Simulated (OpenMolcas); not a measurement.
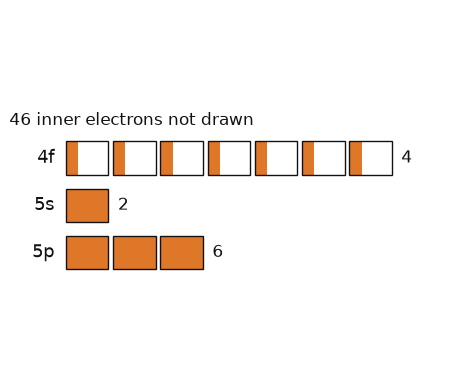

The outer shells of the leading configuration of the lowest level: a box for each of the 2l + 1 orbitals, shaded by the share of the shell that is filled, with the electron count at the right.

## Multiconfigurational calculation for Nd²⁺ (part 1 of 2)

- system: Nd²⁺, among 6 point charges of −0.25 e at 2.44 Å, trigonal antiprism (D3d), axial distortion 1.18, whose field is part of the energies.
- method: state-averaged CASSCF, active space 4 electrons in the shell 4f, basis ANO-RCC-VTZP, DKH2 scalar Hamiltonian, spin-orbit coupling by RASSI with atomic mean-field integrals (OpenMolcas)

**Input**
```
&GATEWAY
Coord
1

Nd 0.0 0.0 0.0
Basis=ANO-RCC-VTZP
Group=XYZ
NoMove
AngMom=0.0 0.0 0.0
AMFI
XField
3 Angstrom 0
0.000000 2.203919 1.047063 -0.250000
1.908650 -1.101960 1.047063 -0.250000
1.908650 1.101960 -1.047063 -0.250000
&SEWARD
&RASSCF
FileOrb=start.orb
Symmetry=1
Spin=5
nActEl=4 0 0
Inactive=15 12
Ras2=0 7
CIRoot=35 35 1
SDav=35
CIMx=300
Iter=120 100
PrWF=0.3
OrbListing=Nothing
MaxOrb=0
>>> COPY $Project.JobIph JOB001
&RASSCF
FileOrb=start.orb
Symmetry=1
Spin=3
nActEl=4 0 0
Inactive=15 12
Ras2=0 7
CIRoot=162 162 1
SDav=210
CIMx=300
Iter=120 100
PrWF=0.3
OrbListing=Nothing
MaxOrb=0
CIOnly
>>> COPY $Project.JobIph JOB002
&RASSCF
FileOrb=start.orb
Symmetry=1
Spin=1
nActEl=4 0 0
Inactive=15 12
Ras2=0 7
CIRoot=162 162 1
SDav=196
CIMx=300
Iter=120 100
PrWF=0.3
OrbListing=Nothing
MaxOrb=0
CIOnly
>>> COPY $Project.JobIph JOB003
&RASSI
NrOfJobIphs=3 32 106 31
1 2 3 4 5 6 7 8 9 10 11 12 13 14 15 16 17 18 19 20 21 22 23 24 25 26 27
28 29 30 31 32
1 2 3 4 5 6 7 8 9 10 11 12 13 14 15 16 17 18 19 20 21 22 23 24 25 26 27
28 29 30 31 32 33 34 35 36 37 38 39 40 41 42 43 44 45 46 47 48 49 50 51
52 53 54 55 56 57 58 59 60 61 62 63 64 65 66 67 68 69 70 71 72 73 74 75
76 77 78 79 80 81 82 83 84 85 86 87 88 89 90 91 92 93 94 95 96 97 98 99
100 101 102 103 104 105 106
1 2 3 4 5 6 7 8 9 10 11 12 13 14 15 16 17 18 19 20 21 22 23 24 25 26 27
28 29 30 31
IphNames
JOB001
JOB002
JOB003
EJob
SpinOrbit
DIPRint=1.0
SOCoupling=1000.0
Subsets=2
Property=9
'ANGMOM' 1 'ANGMOM' 2 'ANGMOM' 3 'MLTPL  1' 1 'MLTPL  1' 2 'MLTPL  1' 3
'AMFI' 1 'AMFI' 2 'AMFI' 3
SOProperty=3
'ANGMOM' 1 'ANGMOM' 2 'ANGMOM' 3
```

The file start.orb holds starting orbitals from an earlier step. A driver script formed the levels outside the program, from RASSI's spin-orbit matrix and the active-space energies, averaged over the components of each term or state.

Hardware: 1 thread of Intel Xeon (Granite Rapids), 128 GiB of memory available, shared host.

Launched with:
```bash
OMP_NUM_THREADS=1 MOLCAS_MEM=2252 MOLCAS_PROJECT=a pymolcas a.inp > a.log  # once for each step of the input, in one work folder
```

**The program's output (extracts)**
```
--- SEWARD ---
Basis set label: ND.ANO-RCC...8S7P5D3F2G1H.

      Electronic valence basis set:
      ------------------
      Associated Effective Charge  60.000000 au
      Associated Actual Charge     60.000000 au
      Nuclear Model: Point charge

      Shell  nPrim  nBasis  Cartesian Spherical Contaminant
         s      25       8        X
         p      22       7        X
         d      15       5                 X
         f      11       3                 X
         g       4       2                 X
         h       2       1                 X
                  Relativistic Douglas-Kroll-Hess integrals:
                    - DKH order of Hamiltonian: 2
                    - DKH order of Properties : 0
                  Atomic mean-field integrals
--- RASSCF ---
Wave function specifications:
      -----------------------------

      Number of closed shell electrons          54
      Number of electrons in active shells       4
      Max number of holes in RAS1 space          0
      Max nr of electrons in RAS3 space          0
      Number of inactive orbitals               27
      Number of active orbitals                  7
      Number of secondary orbitals              70
      Spin quantum number                      2.0
      State symmetry                             1
Orbital specifications:
      -----------------------

      Symmetry species                           1   2
                                                ag  au
      Frozen orbitals                            0   0
      Inactive orbitals                         15  12
      Active orbitals                            0   7
      RAS1 orbitals                              0   0
      RAS2 orbitals                              0   7
      RAS3 orbitals                              0   0
      Secondary orbitals                        36  34
      Deleted orbitals                           0   0
      Number of basis functions                 51  53
      Number of CSFs                            35
      Number of root(s) required                35
      Iter CI   SX   CI       RASSCF       Energy    max ROT     max BLB   max BLB  Level Ln srch  Step   QN
          iter iter root      energy       change     param      element    value   shift minimum  type update
 Nr of preliminary CI iterations:   1
      Total energies have been shifted. Add                -9000.00 au
        1   1   11    0  -616.04821686    0.00E+00  -4.08E-02   15  18 1 -6.89E-02*  0.71   0.00    SX    NO
        2   1   10    0  -616.05755456   -9.34E-03* -9.08E-03   12  26 1 -3.23E-02*  0.60   0.00    SX    NO
        3   1   10    0  -616.05910657   -1.55E-03* -8.03E-03   15  18 1 -1.28E-02*  0.65   0.00    SX    NO
        4   1   10    0  -616.05948842   -3.82E-04* -2.80E-03   12  26 1 -7.43E-03*  0.62   0.00    SX    NO
        5   1    9    0  -616.05958038   -9.20E-05* -1.26E-03   10  24 1  3.46E-03*  0.64   0.68    QN   YES
        6   1    8    0  -616.05961102   -3.06E-05* -1.97E-04   11  21 2  6.35E-04*  0.63   1.05    QN   YES
        7   1    7    0  -616.05961186   -8.34E-07* -1.12E-04   11  21 2  2.96E-04*  0.63   1.57    LS   YES
        8   1    6    0  -616.05961198   -1.26E-07*  3.17E-05    9  18 1 -1.09E-04*  0.63   1.00    QN   YES
        9   1    5    0  -616.05961202   -3.54E-08*  6.82E-06   11  21 2  1.71E-05   0.63   1.12    QN   YES
       10   1    4    0  -616.05961202   -8.17E-10  -2.53E-06   15  16 1 -7.03E-06   0.63   1.22    QN   YES
      Convergence after 10 iterations
       11   1    4    0  -616.05961202   -8.73E-11  -2.53E-06   15  18 1 -1.51E-06   0.63   1.22    QN   YES
      Natural orbitals and occupation numbers for root  1
      sym 2:   0.437741   0.437741   0.481595   0.999494   0.562397   0.562397   0.518634
      Natural orbitals and occupation numbers for root  2
      sym 2:   0.446219   0.446219   0.502036   1.000000   0.553781   0.553781   0.497964
      Natural orbitals and occupation numbers for root  3
      sym 2:   0.967735   0.469461   0.468878   0.046753   0.970092   0.528617   0.548465
::    RASSCF root number  1 Total energy:  -9616.12056914
::    RASSCF root number  2 Total energy:  -9616.12056725
::    RASSCF root number  3 Total energy:  -9616.12039373
::    RASSCF root number  4 Total energy:  -9616.12039373
::    RASSCF root number  5 Total energy:  -9616.12018134
::    RASSCF root number  6 Total energy:  -9616.12018134
::    RASSCF root number  7 Total energy:  -9616.12012809
::    RASSCF root number  8 Total energy:  -9616.11977596
::    RASSCF root number  9 Total energy:  -9616.11977505
::    RASSCF root number 10 Total energy:  -9616.11977505
::    RASSCF root number 11 Total energy:  -9616.11972324
::    RASSCF root number 12 Total energy:  -9616.11972324
::    RASSCF root number 13 Total energy:  -9616.11968198
::    RASSCF root number 14 Total energy:  -9616.06012144
::    RASSCF root number 15 Total energy:  -9616.05995743
::    RASSCF root number 16 Total energy:  -9616.05995743
::    RASSCF root number 17 Total energy:  -9616.05962972
::    RASSCF root number 18 Total energy:  -9616.05955348
::    RASSCF root number 19 Total energy:  -9616.05955348
::    RASSCF root number 20 Total energy:  -9616.05926708
::    RASSCF root number 21 Total energy:  -9616.05906625
::    RASSCF root number 22 Total energy:  -9616.02546134
::    RASSCF root number 23 Total energy:  -9616.02534415
::    RASSCF root number 24 Total energy:  -9616.02534415
::    RASSCF root number 25 Total energy:  -9616.02511561
::    RASSCF root number 26 Total energy:  -9616.02501872
::    RASSCF root number 27 Total energy:  -9616.02501872
::    RASSCF root number 28 Total energy:  -9616.02472881
::    RASSCF root number 29 Total energy:  -9616.02470042
::    RASSCF root number 30 Total energy:  -9616.02470042
--- RASSCF ---
Wave function specifications:
      -----------------------------

      Number of closed shell electrons          54
      Number of electrons in active shells       4
      Max number of holes in RAS1 space          0
      Max nr of electrons in RAS3 space          0
      Number of inactive orbitals               27
      Number of active orbitals                  7
      Number of secondary orbitals              70
      Spin quantum number                      1.0
      State symmetry                             1
Orbital specifications:
      -----------------------

      Symmetry species                           1   2
                                                ag  au
      Frozen orbitals                            0   0
      Inactive orbitals                         15  12
      Active orbitals                            0   7
      RAS1 orbitals                              0   0
      RAS2 orbitals                              0   7
      RAS3 orbitals                              0   0
      Secondary orbitals                        36  34
      Deleted orbitals                           0   0
      Number of basis functions                 51  53
      Number of CSFs                           210
      Number of root(s) required               162
      Iter CI   SX   CI       RASSCF       Energy    max ROT     max BLB   max BLB  Level Ln srch  Step   QN
          iter iter root      energy       change     param      element    value   shift minimum  type update
 Nr of preliminary CI iterations:   1
        1   1    0    0 -9615.97797046    0.00E+00   0.00E+00   14  30 2 -7.68E-03*  0.00   0.00    SX    NO
      Natural orbitals and occupation numbers for root  1
      sym 2:   0.533109   0.557787   0.557786   0.588433   0.594744   0.594744   0.573397
      Natural orbitals and occupation numbers for root  2
      sym 2:   0.533185   0.540240   0.562262   0.588018   0.580987   0.599961   0.595347
      Natural orbitals and occupation numbers for root  3
      sym 2:   0.597376   0.544235   0.534791   0.591043   0.602125   0.557706   0.572724
::    RASSCF root number  1 Total energy:  -9616.04867298
::    RASSCF root number  2 Total energy:  -9616.04866452
::    RASSCF root number  3 Total energy:  -9616.04866452
::    RASSCF root number  4 Total energy:  -9616.04864284
::    RASSCF root number  5 Total energy:  -9616.04864284
::    RASSCF root number  6 Total energy:  -9616.04862570
::    RASSCF root number  7 Total energy:  -9616.04856776
::    RASSCF root number  8 Total energy:  -9616.04854374
::    RASSCF root number  9 Total energy:  -9616.04854374
::    RASSCF root number 10 Total energy:  -9616.04849710
::    RASSCF root number 11 Total energy:  -9616.04849710
::    RASSCF root number 12 Total energy:  -9616.04843306
::    RASSCF root number 13 Total energy:  -9616.04843299
::    RASSCF root number 14 Total energy:  -9616.04834281
::    RASSCF root number 15 Total energy:  -9616.04834281
::    RASSCF root number 16 Total energy:  -9616.02940027
::    RASSCF root number 17 Total energy:  -9616.02940027
::    RASSCF root number 18 Total energy:  -9616.02890256
::    RASSCF root number 19 Total energy:  -9616.02890256
::    RASSCF root number 20 Total energy:  -9616.02863844
::    RASSCF root number 21 Total energy:  -9616.02839748
::    RASSCF root number 22 Total energy:  -9616.02822358
::    RASSCF root number 23 Total energy:  -9616.02822358
::    RASSCF root number 24 Total energy:  -9616.02802220
::    RASSCF root number 25 Total energy:  -9616.02802220
::    RASSCF root number 26 Total energy:  -9616.02793738
::    RASSCF root number 27 Total energy:  -9616.02147161
::    RASSCF root number 28 Total energy:  -9616.02147161
::    RASSCF root number 29 Total energy:  -9616.02114068
::    RASSCF root number 30 Total energy:  -9616.02100679
--- RASSCF ---
Wave function specifications:
      -----------------------------

      Number of closed shell electrons          54
      Number of electrons in active shells       4
      Max number of holes in RAS1 space          0
      Max nr of electrons in RAS3 space          0
      Number of inactive orbitals               27
      Number of active orbitals                  7
      Number of secondary orbitals              70
      Spin quantum number                      0.0
      State symmetry                             1
Orbital specifications:
      -----------------------

      Symmetry species                           1   2
                                                ag  au
      Frozen orbitals                            0   0
      Inactive orbitals                         15  12
      Active orbitals                            0   7
      RAS1 orbitals                              0   0
      RAS2 orbitals                              0   7
      RAS3 orbitals                              0   0
      Secondary orbitals                        36  34
      Deleted orbitals                           0   0
      Number of basis functions                 51  53
      Number of CSFs                           196
      Number of root(s) required               162
      Iter CI   SX   CI       RASSCF       Energy    max ROT     max BLB   max BLB  Level Ln srch  Step   QN
          iter iter root      energy       change     param      element    value   shift minimum  type update
 Nr of preliminary CI iterations:   1
        1   1    0    0 -9615.91732088    0.00E+00   0.00E+00   14  30 2 -1.32E-02*  0.00   0.00    SX    NO
      Natural orbitals and occupation numbers for root  1
      sym 2:   0.386193   0.680772   0.415386   0.956473   0.415412   0.680772   0.464992
      Natural orbitals and occupation numbers for root  2
      sym 2:   0.219143   0.665332   0.411110   0.890387   0.750160   0.601904   0.461963
      Natural orbitals and occupation numbers for root  3
      sym 2:   0.636385   0.633331   0.348361   0.905999   0.231024   0.707258   0.537641
::    RASSCF root number  1 Total energy:  -9616.00525693
::    RASSCF root number  2 Total energy:  -9616.00525193
::    RASSCF root number  3 Total energy:  -9616.00525193
::    RASSCF root number  4 Total energy:  -9616.00523448
::    RASSCF root number  5 Total energy:  -9616.00523448
::    RASSCF root number  6 Total energy:  -9616.00521566
::    RASSCF root number  7 Total energy:  -9616.00507154
::    RASSCF root number  8 Total energy:  -9616.00498101
::    RASSCF root number  9 Total energy:  -9616.00498101
::    RASSCF root number 10 Total energy:  -9616.00475405
::    RASSCF root number 11 Total energy:  -9616.00475405
::    RASSCF root number 12 Total energy:  -9616.00443000
::    RASSCF root number 13 Total energy:  -9616.00442463
::    RASSCF root number 14 Total energy:  -9616.00409162
::    RASSCF root number 15 Total energy:  -9616.00409162
::    RASSCF root number 16 Total energy:  -9616.00389846
::    RASSCF root number 17 Total energy:  -9616.00389846
::    RASSCF root number 18 Total energy:  -9615.99190112
::    RASSCF root number 19 Total energy:  -9615.99190112
::    RASSCF root number 20 Total energy:  -9615.99155218
::    RASSCF root number 21 Total energy:  -9615.99155218
::    RASSCF root number 22 Total energy:  -9615.99142023
::    RASSCF root number 23 Total energy:  -9615.98259481
::    RASSCF root number 24 Total energy:  -9615.98259481
::    RASSCF root number 25 Total energy:  -9615.98196396
::    RASSCF root number 26 Total energy:  -9615.98165200
::    RASSCF root number 27 Total energy:  -9615.98140868
::    RASSCF root number 28 Total energy:  -9615.98140868
::    RASSCF root number 29 Total energy:  -9615.98100597
::    RASSCF root number 30 Total energy:  -9615.98100597
```

(Continued in part 2.) Outcome of the run: converged.

Run time: the OpenMolcas run behind this took 57 s of wall time on one thread of Intel Xeon 6975P-C (Granite Rapids). The machine was shared with other jobs.
